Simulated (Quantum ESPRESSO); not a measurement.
# Hexagonal BN: zone-centre modes as displacements

BN (space group P6₃/mmc, No. 194). Drawn is one of the zone-centre modes. The arrows give direction and relative size of each atom's displacement. Modes computed with LDA in Quantum ESPRESSO, at the computed lattice constants.

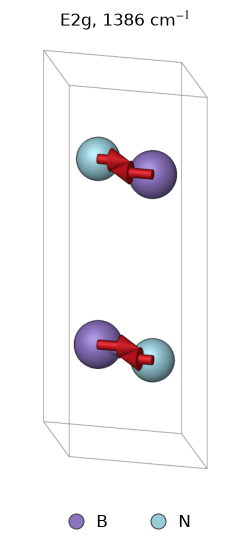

The E2g mode at 1386 cm⁻¹ is twofold, so the motion can also point elsewhere; in it B has 56 % of the kinetic energy. For polar vibrations these are the transverse frequencies; the longitudinal partner, which the crystal's own electric field lifts, lies higher.

Wall times in the study that this comes from, which may hold more runs than are used here (LDA, BN, 4 atoms, k-mesh 9×9×4, cutoff 84 Ry), on shared hosts:

| program | run | hardware | wall time |
| --- | --- | --- | --- |
| Quantum ESPRESSO's pw.x | SCF | 4 MPI ranks of AMD EPYC (Zen 3) | 21 s |
| Quantum ESPRESSO's ph.x | phonons by linear response | 4 MPI ranks of AMD EPYC (Zen 3) | 4.4 min |
| Quantum ESPRESSO's dynmat.x | zone-centre modes, IR and Raman | 1 thread of AMD EPYC (Zen 3) | 0.78 s |

Each time is that of one step. Some steps read the files of earlier runs, which need not all be listed here.

[This study's Quantum ESPRESSO runs used version 7.5.]
